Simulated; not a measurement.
# Band structure of SnCl₄

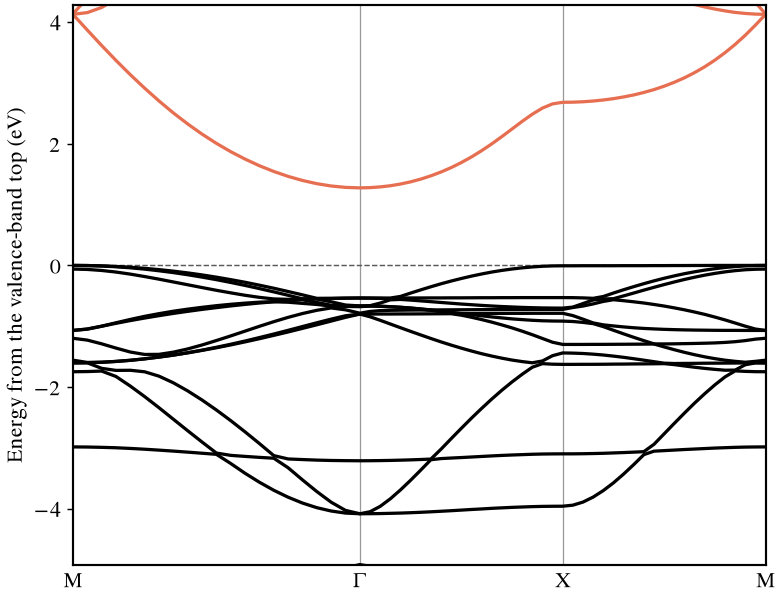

A single layer of SnCl₄ with an oblique cell, 4.7 Å from its lowest to its highest nuclei, a = 5.183 Å and b = 7.330 Å in the plane at 45.0°. These bands were taken from a PBE calculation by the program (a plane-wave cutoff of 420 eV and 7 × 7 × 1 k-points). Zero is the top of the valence band.

On the lines shown, the highest filled state is at M, the lowest empty one at Γ. That makes an indirect gap of 1.27 eV. Vertical transitions start at 1.81 eV, at Γ. Another maximum, between M and X (about 35 % of the way from M), lies only 1 meV lower. The uppermost set of filled bands, 11 in number, spans 4.1 eV on these lines. PBE as a rule gives too small a gap, so the measured one is probably larger. Spin–orbit coupling is left out.

| point | highest filled (eV) | lowest empty (eV) | difference (eV) |
| --- | --- | --- | --- |
| M | 0.00 | 4.13 | 4.13 |
| Γ | −0.54 | 1.27 | 1.81 |
| X | −0.01 | 2.68 | 2.69 |

The run (SCF and bands, PBE, SnCl4, 5 atoms, k-mesh 7×7×1, cutoff 420 eV) took 7.1 s on 4 threads of Intel Xeon Platinum 8488C (Sapphire Rapids), shared host.
